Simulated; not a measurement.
# Run report: LiAl₆As₆, geometry relaxation (part 1 of 3)

The run: geometry relaxation of LiAl₆As₆ (defect cell, 13 atoms in the cell). Method and program: DFT PBE, scalar-relativistic, plane waves, PAW, spin-polarised.

The structure derives from a Materials Project entry. It belongs to a series of runs on one base structure; here: Li interstitial, charge +0, atoms relaxed. Figures and captions count atoms from 1; the log counts them from 0 in places.

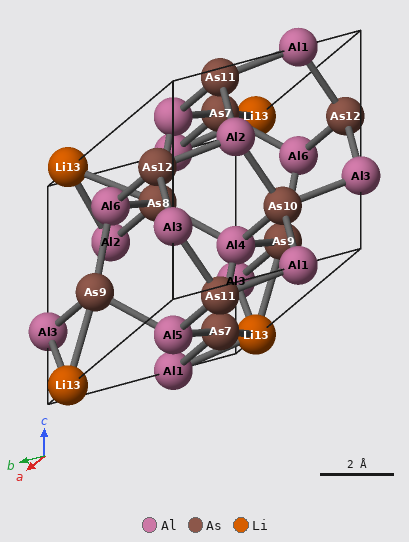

Fig. 1: The input geometry (ball-and-stick view of the cell of the calculation, seen at an oblique angle; atoms are numbered from 1 in the order of the input). An atom can appear more than once, as a periodic image.

## Key numbers

```tsv
quantity	value
outcome	converged
electrons treated	111
free energy	−32571.6532 eV
Fermi energy	8.154 eV
gap on the k-point mesh	none (metallic)
net moment of the cell	0.53 μB
integrated absolute moment	0.54 μB
final volume	281.85 Å³
largest force (length of the vector) at the end	0.013 eV/Å
hardware	4 threads of Arm Neoverse V2, 24 GiB of memory available, shared host
wall time	80 s (CPU time 5.2 min)
peak memory	0.61 GiB
```

## The input
```yaml
crystal:
  lattice:
    - [0.0, 0.0, -6.6411715278]
    - [0.0, 7.0003498244, 0.0]
    - [6.0624807833, -3.5001749122, 0.0]
  atoms:
    - { symbol: Al, position: [0.9993048793, 0.3333333333, 1.0] }
    - { symbol: Al, position: [0.9993048793, 0.6666666667, 0.6666666667] }
    - { symbol: Al, position: [0.9993048793, 0.0, 0.3333333333] }
    - { symbol: Al, position: [0.4993048793, 0.3333333333, 0.3333333333] }
    - { symbol: Al, position: [0.4993048793, 0.6666666667, 1.0] }
    - { symbol: Al, position: [0.4993048793, 0.0, 0.6666666667] }
    - { symbol: As, position: [0.6246951207, 0.3333333333, 1.0] }
    - { symbol: As, position: [0.6246951207, 0.6666666667, 0.6666666667] }
    - { symbol: As, position: [0.6246951207, 0.0, 0.3333333333] }
    - { symbol: As, position: [0.1246951207, 0.3333333333, 0.3333333333] }
    - { symbol: As, position: [0.1246951207, 0.6666666667, 1.0] }
    - { symbol: As, position: [0.1246951207, 0.0, 0.6666666667] }
    - { symbol: Li, position: [0.8328926949, 0.0046786436, 0.0083563922], spin: 1.0 }
basis:
  ecutwfc: 420
  xc_grid: 2
kpoints:
  mp_grid: { grid: [2, 3, 3], shift: [0.5, 0.0, 0.0] }
hamiltonian:
  xc: pbe
scf:
  occupations: { method: gaussian, width: 0.02 }
output:
  forces: true
  stress: false
  eigenvalues: true
  populations: true
  write_density: true
  write_potential: true
  elf: true
  volumetric_format: npy
magnetization:
  spin_polarized: true
relax:
  adjacent_minimum: "off"
  f_tol: 0.02
  max_steps: 60
```

Launched with:
```bash
dft run input.yaml --threads 4 --pin off --max-ram 10240MiB --backend cpu --events-out ev --progress --plain --runs-dir out
```

## Log
```
Engine: dft, aarch64-unknown-linux-gnu
Pseudopotentials: kind: paw
Pseudopotential: Al, paw, valence charge 3, recommended cutoff 420 eV (normal), Al.paw
Pseudopotential: As, paw, valence charge 15, recommended cutoff 420 eV (normal), As.paw
Pseudopotential: Li, paw, valence charge 3, recommended cutoff 420 eV (normal), Li.paw
Functional definition: PBE
  parameter kappa = 0.804
  parameter beta = 0.06672455060314922
  exchange = pbe_x(kappa = kappa, mu = beta*pi^2/3)
  correlation = pbe_c(beta = beta)
Crystal: 13 atoms, lattice volume = 281.848 Å³
Basis set: ecut = 420 eV, 5477 PW (Γ), exchange–correlation on 90×96×96 points (8 copies of the dense FFT grid, shifted against one another)
Bands: 69, of which v1, the nominal top of the filled ones, is band 56 counted from 1 (55 counted from 0)
Symmetry: 1 space group operations
Space group: P1 (ITA 1), of the structure as read, at distance tolerance 6.6e-5 Å
Magnetic group: BNS 1.1 (UNI 1), of the structure as read, at distance tolerance 6.6e-5 Å
k-points: 9 of 18 (time reversal used)
Non-local potential: Al, projectors of the file, l = 0: 2, l = 1: 2, l = 2: 1
Non-local potential: As, projectors of the file, l = 0: 2, l = 1: 2, l = 2: 3, l = 3: 1
Non-local potential: Li, projectors of the file, l = 0: 3, l = 1: 2, l = 2: 1
PAW form: soft (Blöchl's): semilocal exchange-correlation on the pseudo side does not see the compensation charge
PAW one-centre angular grid: Al, 110 points (default); XC on 64 Gauss nodes
PAW one-centre angular grid: As, 590 points (default); XC on 64 Gauss nodes
PAW one-centre angular grid: Li, 110 points (default); XC on 64 Gauss nodes
Initial density: superposition of atomic densities (chi_scale 0.1, normalization cell, long waves kept (reshape's long-wave potential 0.03 eV rms))
Starting moments: Σ|m| = 1 μB on 1 of 13 sites
Initial wavefunctions: pseudopotential atomic-orbital guess
Functional: x = pbe(κ = 0.804, μ = 0.2195149727645171), c = pbe(β = 0.06672455060314922)
SCF iter   1: F=—  HF=-32571.941631 eV  |F-HF|=—  |Δ(HF+E_count)|=         —  Δρ=3.30e-2 (↑3.08e-2 ↓3.30e-2)  dr2=5.73e0  dr2_m=1.85e0  M=0.109 μB ∫|m|=0.164 μB  β_m=0.30  ethr=3.10e-3  ⟨swp⟩=7.3  Hψ=5002  notcnv=0  defer=1
preconditioner: auto → Resta (q_TF=auto, 2.336 Å⁻¹)  ε∞=4.3  [insulator: Δε(μ)=0.028 eV  Ē_g=8.488 eV  σ=0.020 eV  W_gap=0.67  n_scr=70 (ndim 8)  ℏωp=15.5 eV  f_vac=0.000  D(μ)=4.77/eV (n_scr^D=20)  ε∞_Penn≈4.3]
spin=Collinear: Resta preconditioning applied to the charge; magnetization (m = ρ↑ − ρ↓) channel mixes plain (no charge-response kernel on spin).
SCF iter   2: F=—  HF=-32571.679029 eV  |F-HF|=—  |Δ(HF+E_count)|=   2.63e-1  Δρ=2.37e-2 (↑2.21e-2 ↓2.37e-2)  dr2=2.91e0  dr2_m=9.22e-1  M=0.110 μB ∫|m|=0.147 μB  β_m=0.30  ethr=3.10e-3  ⟨swp⟩=1.9  Hψ=1529  notcnv=0  defer=118
preconditioner: auto → Kerker (q_TF=auto, 2.336 Å⁻¹)  [metal: Δε(μ)=0.011 eV  Ē_g=8.428 eV  σ=0.020 eV  W_gap=0.30  n_scr=70 (ndim 8)  ℏωp=15.5 eV  f_vac=0.000  D(μ)=7.01/eV (n_scr^D=46)]
spin=Collinear: Kerker preconditioning applied to the charge; magnetization (m = ρ↑ − ρ↓) channel mixes plain (no charge-response kernel on spin).
SCF iter   3: F=—  HF=-32571.264016 eV  |F-HF|=—  |Δ(HF+E_count)|=   4.15e-1  Δρ=1.39e-2 (↑1.38e-2 ↓1.39e-2)  dr2=2.73e-1  dr2_m=4.61e-1  M=0.113 μB ∫|m|=0.134 μB  β_m=0.30  ethr=2.62e-3  ⟨swp⟩=3.0  Hψ=1744  notcnv=0  defer=128
SCF iter   4: F=—  HF=-32571.342640 eV  |F-HF|=—  |Δ(HF+E_count)|=   7.86e-2  Δρ=9.79e-3 (↑9.68e-3 ↓9.79e-3)  dr2=1.16e-1  dr2_m=2.30e-1  M=0.110 μB ∫|m|=0.131 μB  β_m=0.30  ethr=2.46e-4  ⟨swp⟩=2.1  Hψ=1886  notcnv=0  defer=132
SCF iter   5: F=—  HF=-32571.395892 eV  |F-HF|=—  |Δ(HF+E_count)|=   5.33e-2  Δρ=6.75e-3 (↑6.75e-3 ↓6.69e-3)  dr2=8.75e-3  dr2_m=1.15e-1  M=0.109 μB ∫|m|=0.125 μB  β_m=0.30  ethr=1.05e-4  ⟨swp⟩=2.9  Hψ=2307  notcnv=0  defer=132
SCF iter   6: F=—  HF=-32571.421610 eV  |F-HF|=—  |Δ(HF+E_count)|=   2.57e-2  Δρ=4.75e-3 (↑4.75e-3 ↓4.72e-3)  dr2=3.57e-3  dr2_m=5.76e-2  M=0.107 μB ∫|m|=0.121 μB  β_m=0.30  ethr=7.89e-6  ⟨swp⟩=2.0  Hψ=2331  notcnv=0  defer=132
SCF iter   7: F=—  HF=-32571.436924 eV  |F-HF|=—  |Δ(HF+E_count)|=   1.53e-2  Δρ=3.35e-3 (↑3.35e-3 ↓3.35e-3)  dr2=1.27e-3  dr2_m=2.88e-2  M=0.104 μB ∫|m|=0.116 μB  β_m=0.30  ethr=3.21e-6  ⟨swp⟩=2.0  Hψ=2204  notcnv=0  defer=132
Mixer restart at iter 7: flushing history
spin-set hold released at iteration 7 (site moments contracting): the magnetisation degrees of freedom join the quasi-Newton model from the next iteration; the mixer history was flushed
SCF iter   8: F=—  HF=-32571.443290 eV  |F-HF|=—  |Δ(HF+E_count)|=   6.37e-3  Δρ=2.37e-3 (↑2.37e-3 ↓2.37e-3)  dr2=8.74e-4  dr2_m=1.44e-2  M=0.103 μB ∫|m|=0.113 μB  β_m=0.65  ethr=1.14e-6  ⟨swp⟩=2.0  Hψ=1933  notcnv=0  defer=132
SCF iter   9: F=—  HF=-32571.450869 eV  |F-HF|=—  |Δ(HF+E_count)|=   7.58e-3  Δρ=1.02e-4 (↑9.09e-5 ↓1.02e-4)  dr2=2.07e-4  dr2_m=6.29e-6  M=0.099 μB ∫|m|=0.105 μB  β_m=0.59  ethr=7.87e-7  ⟨swp⟩=2.1  Hψ=2200  notcnv=0  defer=132
SCF iter  10: F=—  HF=-32571.450865 eV  |F-HF|=—  |Δ(HF+E_count)|=   3.82e-6  Δρ=6.94e-5 (↑6.53e-5 ↓6.94e-5)  dr2=1.31e-4  dr2_m=2.04e-6  M=0.098 μB ∫|m|=0.104 μB  β_m=0.80  ethr=1.86e-7  ⟨swp⟩=2.0  Hψ=2086  notcnv=0  defer=132
SCF iter  11: F=—  HF=-32571.450950 eV  |F-HF|=—  |Δ(HF+E_count)|=   8.47e-5  Δρ=3.33e-5 (↑3.19e-5 ↓3.33e-5)  dr2=3.97e-5  dr2_m=1.01e-7  M=0.097 μB ∫|m|=0.102 μB  β_m=0.90  ethr=1.18e-7  ⟨swp⟩=2.0  Hψ=1455  notcnv=0  defer=132
SCF iter  12: F=—  HF=-32571.450978 eV  |F-HF|=—  |Δ(HF+E_count)|=   2.85e-5  Δρ=7.80e-6 (↑7.31e-6 ↓7.80e-6)  dr2=1.52e-6  dr2_m=5.12e-8  M=0.095 μB ∫|m|=0.100 μB  β_m=0.95  ethr=9.01e-9  ⟨swp⟩=15.5  Hψ=9761  notcnv=0
SCF iter  13: F=-32571.450979 eV  HF=-32571.450979 eV  |F-HF|=7.97e-10  |Δ(HF+E_count)|=   6.85e-7  Δρ=2.85e-6 (↑2.51e-6 ↓2.85e-6)  dr2=2.11e-7  dr2_m=5.30e-9  M=0.095 μB ∫|m|=0.100 μB  ethr=1.37e-9  ⟨swp⟩=9.2  Hψ=7681  notcnv=0
SCF 1 converged in 13 iterations: F = -32571.450979 eV  dr2 = 2.11e-7
  greatest PAW one-centre occupation: 1.000 electrons in one spin orbital (limit 2), on the Li atom at site 12 (counted from 0), in its partial waves of l = 0
relax step   1: F+E_penalty+E_count = -32571.45097901 eV  Δ(F+E_penalty+E_count) = +0.000e0 eV  max|allowed force component| = 7.041e-1 eV/Å  Δτ_max = 0.0000 Å  (13 SCF iters, dr2 threshold 1.00e-5 eV, accepted)
Initial density: handed on by an earlier stage of this run
Starting moments: Σ|m| = 1 μB on 1 of 13 sites; this step starts from the density that it was given
Initial wavefunctions: those handed on with the density
iter 1 solved again at ethr=1.10e-4 eV; its pass at ethr=3.10e-3 eV (dr2=1.22e-1 eV) is discarded
SCF iter   1: F=—  HF=-32571.156669 eV  |F-HF|=—  |Δ(HF+E_count)|=         —  Δρ=8.27e-3 (↑7.61e-3 ↓8.27e-3)  dr2=1.23e-1  dr2_m=1.51e-1  M=0.058 μB ∫|m|=0.102 μB  β_m=0.30  ethr=1.10e-4  ⟨swp⟩=2.0  Hψ=4771  notcnv=0  defer=132
preconditioner: auto → Resta (q_TF=auto, 2.336 Å⁻¹)  ε∞=4.5  [insulator: Δε(μ)=0.030 eV  Ē_g=8.296 eV  σ=0.020 eV  W_gap=0.58  n_scr=70 (ndim 8)  ℏωp=15.5 eV  f_vac=0.010  D(μ)=10.59/eV (n_scr^D=70)  ε∞_Penn≈4.5]
spin=Collinear: Resta preconditioning applied to the charge; magnetization (m = ρ↑ − ρ↓) channel mixes plain (no charge-response kernel on spin).
SCF iter   2: F=—  HF=-32571.409847 eV  |F-HF|=—  |Δ(HF+E_count)|=   2.53e-1  Δρ=6.13e-3 (↑5.82e-3 ↓6.13e-3)  dr2=5.24e-2  dr2_m=8.57e-2  M=0.098 μB ∫|m|=0.126 μB  β_m=0.65  ethr=1.10e-4  ⟨swp⟩=2.0  Hψ=2217  notcnv=0  defer=132
preconditioner: auto → Kerker (q_TF=auto, 2.336 Å⁻¹)  [metal: Δε(μ)=0.012 eV  Ē_g=8.309 eV  σ=0.020 eV  W_gap=0.30  n_scr=70 (ndim 8)  ℏωp=15.5 eV  f_vac=0.011  D(μ)=15.87/eV (n_scr^D=150)]
spin=Collinear: Kerker preconditioning applied to the charge; magnetization (m = ρ↑ − ρ↓) channel mixes plain (no charge-response kernel on spin).
SCF iter   3: F=—  HF=-32571.646214 eV  |F-HF|=—  |Δ(HF+E_count)|=   2.36e-1  Δρ=6.18e-4 (↑5.98e-4 ↓6.18e-4)  dr2=6.13e-3  dr2_m=5.94e-4  M=0.280 μB ∫|m|=0.282 μB  β_m=0.80  ethr=4.72e-5  ⟨swp⟩=3.0  Hψ=2824  notcnv=0  defer=132
SCF iter   4: F=—  HF=-32571.646157 eV  |F-HF|=—  |Δ(HF+E_count)|=   5.70e-5  Δρ=3.02e-4 (↑3.02e-4 ↓2.99e-4)  dr2=5.28e-4  dr2_m=1.89e-4  M=0.375 μB ∫|m|=0.379 μB  β_m=0.80  ethr=5.52e-6  ⟨swp⟩=2.0  Hψ=2332  notcnv=0  defer=132
SCF iter   5: F=—  HF=-32571.647040 eV  |F-HF|=—  |Δ(HF+E_count)|=   8.83e-4  Δρ=2.23e-4 (↑1.79e-4 ↓2.23e-4)  dr2=3.30e-4  dr2_m=7.28e-5  M=0.440 μB ∫|m|=0.446 μB  β_m=0.89  ethr=4.75e-7  ⟨swp⟩=2.0  Hψ=2156  notcnv=0  defer=132
SCF iter   6: F=—  HF=-32571.647496 eV  |F-HF|=—  |Δ(HF+E_count)|=   4.56e-4  Δρ=2.10e-4 (↑1.36e-4 ↓2.10e-4)  dr2=3.59e-4  dr2_m=4.96e-5  M=0.487 μB ∫|m|=0.494 μB  β_m=0.94  ethr=2.97e-7  ⟨swp⟩=2.0  Hψ=2070  notcnv=0  defer=132
SCF iter   7: F=—  HF=-32571.647838 eV  |F-HF|=—  |Δ(HF+E_count)|=   3.42e-4  Δρ=1.28e-4 (↑9.21e-5 ↓1.28e-4)  dr2=1.96e-4  dr2_m=1.65e-5  M=0.521 μB ∫|m|=0.530 μB  β_m=0.97  ethr=2.97e-7  ⟨swp⟩=2.0  Hψ=1552  notcnv=0  defer=132
SCF iter   8: F=—  HF=-32571.647947 eV  |F-HF|=—  |Δ(HF+E_count)|=   1.09e-4  Δρ=4.25e-5 (↑3.85e-5 ↓4.25e-5)  dr2=1.11e-5  dr2_m=3.03e-6  M=0.543 μB ∫|m|=0.556 μB  β_m=0.99  ethr=1.77e-7  ⟨swp⟩=2.1  Hψ=1553  notcnv=0  defer=132
iter 9 did not close the SCF: its close was put off for a magnetic moment that had not settled (scf_convergence_deferred on its scf_iter line)
SCF iter   9: F=-32571.647959 eV  HF=-32571.647953 eV  |F-HF|=6.14e-6  |Δ(HF+E_count)|=   5.41e-6  Δρ=4.25e-5 (↑3.50e-5 ↓4.25e-5)  dr2=1.19e-5  dr2_m=2.99e-6  M=0.534 μB ∫|m|=0.545 μB  β_m=0.99  ethr=1.00e-8  ⟨swp⟩=15.5  Hψ=10857  notcnv=0
iter 10 did not close the SCF: its close was put off for a magnetic moment that had not settled (scf_convergence_deferred on its scf_iter line)
SCF iter  10: F=-32571.647968 eV  HF=-32571.647968 eV  |F-HF|=9.59e-8  |Δ(HF+E_count)|=   1.50e-5  Δρ=7.95e-6 (↑4.86e-6 ↓7.95e-6)  dr2=5.58e-7  dr2_m=4.88e-8  M=0.540 μB ∫|m|=0.552 μB  β_m=0.99  ethr=1.00e-8  ⟨swp⟩=9.2  Hψ=8788  notcnv=0
iter 11 did not close the SCF: its close was put off for a magnetic moment that had not settled (scf_convergence_deferred on its scf_iter line)
SCF iter  11: F=-32571.647968 eV  HF=-32571.647968 eV  |F-HF|=1.29e-7  |Δ(HF+E_count)|=   1.10e-7  Δρ=8.54e-6 (↑5.44e-6 ↓8.54e-6)  dr2=2.99e-7  dr2_m=9.53e-8  M=0.540 μB ∫|m|=0.552 μB  β_m=0.85  ethr=5.03e-10  ⟨swp⟩=6.3  Hψ=7159  notcnv=0
SCF iter  12: F=-32571.647968 eV  HF=-32571.647968 eV  |F-HF|=3.57e-10  |Δ(HF+E_count)|=   4.16e-7  Δρ=1.10e-6 (↑1.10e-6 ↓1.01e-6)  dr2=2.91e-8  dr2_m=9.09e-10  M=0.539 μB ∫|m|=0.551 μB  ethr=2.70e-10  ⟨swp⟩=6.9  Hψ=7750  notcnv=0
SCF 2 converged in 12 iterations: F = -32571.647968 eV  dr2 = 2.91e-8
relax step   2: F+E_penalty+E_count = -32571.64796793 eV  Δ(F+E_penalty+E_count) = -1.970e-1 eV  max|allowed force component| = 1.123e-1 eV/Å  Δτ_max = 0.1267 Å  (12 SCF iters, dr2 threshold 3.10e-5 eV, accepted)
SCF iter   1: F=—  HF=-32571.559936 eV  |F-HF|=—  |Δ(HF+E_count)|=         —  Δρ=3.83e-3 (↑3.58e-3 ↓3.83e-3)  dr2=3.99e-3  dr2_m=3.49e-2  M=0.516 μB ∫|m|=0.545 μB  β_m=0.30  ethr=5.51e-5  ⟨swp⟩=3.7  Hψ=2816  notcnv=0  defer=132
preconditioner: auto → Resta (q_TF=auto, 2.336 Å⁻¹)  ε∞=4.5  [insulator: Δε(μ)=0.032 eV  Ē_g=8.301 eV  σ=0.020 eV  W_gap=0.73  n_scr=70 (ndim 8)  ℏωp=15.5 eV  f_vac=0.009  D(μ)=4.57/eV (n_scr^D=20)  ε∞_Penn≈4.5]
spin=Collinear: Resta preconditioning applied to the charge; magnetization (m = ρ↑ − ρ↓) channel mixes plain (no charge-response kernel on spin).
SCF iter   2: F=—  HF=-32571.606557 eV  |F-HF|=—  |Δ(HF+E_count)|=   4.66e-2  Δρ=2.85e-3 (↑2.67e-3 ↓2.85e-3)  dr2=2.05e-3  dr2_m=1.94e-2  M=0.516 μB ∫|m|=0.541 μB  β_m=0.65  ethr=3.59e-6  ⟨swp⟩=2.0  Hψ=2482  notcnv=0  defer=132
SCF iter   3: F=—  HF=-32571.652763 eV  |F-HF|=—  |Δ(HF+E_count)|=   4.62e-2  Δρ=6.68e-5 (↑5.08e-5 ↓6.68e-5)  dr2=2.20e-5  dr2_m=5.67e-6  M=0.516 μB ∫|m|=0.528 μB  β_m=0.76  ethr=1.85e-6  ⟨swp⟩=3.0  Hψ=2234  notcnv=0  defer=132
SCF iter   4: F=—  HF=-32571.652779 eV  |F-HF|=—  |Δ(HF+E_count)|=   1.55e-5  Δρ=2.03e-5 (↑1.37e-5 ↓2.03e-5)  dr2=3.19e-6  dr2_m=3.03e-7  M=0.515 μB ∫|m|=0.527 μB  β_m=0.74  ethr=1.98e-8  ⟨swp⟩=2.0  Hψ=2110  notcnv=0  defer=132
SCF iter   5: F=—  HF=-32571.652779 eV  |F-HF|=—  |Δ(HF+E_count)|=   5.78e-8  Δρ=9.19e-6 (↑6.00e-6 ↓9.19e-6)  dr2=8.75e-7  dr2_m=4.65e-8  M=0.515 μB ∫|m|=0.527 μB  β_m=0.70  ethr=7.10e-10  ⟨swp⟩=14.6  Hψ=11222  notcnv=0
iter 6 did not close the SCF: its close was put off for a magnetic moment that had not settled (scf_convergence_deferred on its scf_iter line)
SCF iter   6: F=-32571.652779 eV  HF=-32571.652779 eV  |F-HF|=1.13e-7  |Δ(HF+E_count)|=   1.12e-7  Δρ=4.93e-6 (↑3.09e-6 ↓4.93e-6)  dr2=2.23e-7  dr2_m=1.61e-8  M=0.514 μB ∫|m|=0.526 μB  β_m=0.85  ethr=7.10e-10  ⟨swp⟩=8.3  Hψ=7488  notcnv=0
iter 7 did not close the SCF: its close was put off for a magnetic moment that had not settled (scf_convergence_deferred on its scf_iter line)
SCF iter   7: F=-32571.652779 eV  HF=-32571.652779 eV  |F-HF|=9.81e-9  |Δ(HF+E_count)|=   2.00e-7  Δρ=1.30e-6 (↑9.96e-7 ↓1.30e-6)  dr2=2.01e-8  dr2_m=1.61e-9  M=0.514 μB ∫|m|=0.526 μB  β_m=0.93  ethr=2.01e-10  ⟨swp⟩=6.0  Hψ=6573  notcnv=0
SCF iter   8: F=-32571.652779 eV  HF=-32571.652779 eV  |F-HF|=8.44e-10  |Δ(HF+E_count)|=   2.16e-8  Δρ=5.27e-7 (↑4.66e-7 ↓5.27e-7)  dr2=3.86e-9  dr2_m=2.88e-10  M=0.514 μB ∫|m|=0.526 μB  ethr=1.81e-11  ⟨swp⟩=5.2  Hψ=6211  notcnv=0
SCF 3 converged in 8 iterations: F = -32571.652779 eV  dr2 = 3.86e-9
relax step   3: F+E_penalty+E_count = -32571.65277912 eV  Δ(F+E_penalty+E_count) = -4.811e-3 eV  max|allowed force component| = 3.153e-2 eV/Å  Δτ_max = 0.0514 Å  (8 SCF iters, dr2 threshold 7.88e-7 eV, accepted)
SCF iter   1: F=—  HF=-32571.653037 eV  |F-HF|=—  |Δ(HF+E_count)|=         —  Δρ=1.54e-4 (↑1.46e-4 ↓1.54e-4)  dr2=8.72e-5  dr2_m=3.61e-5  M=0.523 μB ∫|m|=0.535 μB  β_m=0.30  ethr=1.20e-6  ⟨swp⟩=3.0  Hψ=2787  notcnv=0  defer=132
preconditioner: auto → Resta (q_TF=auto, 2.336 Å⁻¹)  ε∞=4.5  [insulator: Δε(μ)=0.035 eV  Ē_g=8.300 eV  σ=0.020 eV  W_gap=0.78  n_scr=70 (ndim 8)  ℏωp=15.5 eV  f_vac=0.009  D(μ)=4.01/eV (n_scr^D=20)  ε∞_Penn≈4.5]
spin=Collinear: Resta preconditioning applied to the charge; magnetization (m = ρ↑ − ρ↓) channel mixes plain (no charge-response kernel on spin).
SCF iter   2: F=—  HF=-32571.653111 eV  |F-HF|=—  |Δ(HF+E_count)|=   7.39e-5  Δρ=1.15e-4 (↑1.09e-4 ↓1.15e-4)  dr2=4.98e-5  dr2_m=2.00e-5  M=0.524 μB ∫|m|=0.535 μB  β_m=0.65  ethr=7.85e-8  ⟨swp⟩=2.0  Hψ=1513  notcnv=0  defer=132
SCF iter   3: F=—  HF=-32571.653153 eV  |F-HF|=—  |Δ(HF+E_count)|=   4.20e-5  Δρ=9.03e-6 (↑7.13e-6 ↓9.03e-6)  dr2=7.16e-7  dr2_m=7.04e-8  M=0.527 μB ∫|m|=0.538 μB  β_m=0.82  ethr=4.49e-8  ⟨swp⟩=2.0  Hψ=2110  notcnv=0  defer=132
SCF iter   4: F=—  HF=-32571.653153 eV  |F-HF|=—  |Δ(HF+E_count)|=   6.36e-7  Δρ=4.10e-6 (↑3.20e-6 ↓4.10e-6)  dr2=1.63e-7  dr2_m=1.73e-8  M=0.527 μB ∫|m|=0.539 μB  β_m=0.85  ethr=9.01e-11  ⟨swp⟩=13.1  Hψ=8407  notcnv=0
iter 5 did not close the SCF: its close was put off for a magnetic moment that had not settled (scf_convergence_deferred on its scf_iter line)
SCF iter   5: F=-32571.653153 eV  HF=-32571.653153 eV  |F-HF|=9.60e-10  |Δ(HF+E_count)|=   1.28e-7  Δρ=1.95e-6 (↑1.65e-6 ↓1.95e-6)  dr2=5.20e-8  dr2_m=3.94e-9  M=0.528 μB ∫|m|=0.540 μB  β_m=0.89  ethr=9.01e-11  ⟨swp⟩=7.2  Hψ=6640  notcnv=0
iter 6 did not close the SCF: its close was put off for a magnetic moment that had not settled (scf_convergence_deferred on its scf_iter line)
SCF iter   6: F=-32571.653153 eV  HF=-32571.653153 eV  |F-HF|=1.63e-9  |Δ(HF+E_count)|=   3.68e-8  Δρ=6.21e-7 (↑5.72e-7 ↓6.21e-7)  dr2=6.72e-9  dr2_m=1.99e-10  M=0.528 μB ∫|m|=0.540 μB  β_m=0.95  ethr=4.68e-11  ⟨swp⟩=5.2  Hψ=6282  notcnv=0
SCF iter   7: F=-32571.653153 eV  HF=-32571.653153 eV  |F-HF|=3.71e-10  |Δ(HF+E_count)|=   5.03e-9  Δρ=1.78e-7 (↑1.78e-7 ↓1.76e-7)  dr2=5.71e-10  dr2_m=8.40e-12  M=0.528 μB ∫|m|=0.540 μB  ethr=6.05e-12  ⟨swp⟩=5.0  Hψ=6284  notcnv=0
SCF 4 converged in 7 iterations: F = -32571.653153 eV  dr2 = 5.71e-10
relax step   4: F+E_penalty+E_count = -32571.65315333 eV  Δ(F+E_penalty+E_count) = -3.742e-4 eV  max|allowed force component| = 9.582e-3 eV/Å  Δτ_max = 0.0058 Å  (7 SCF iters, accepted)
```
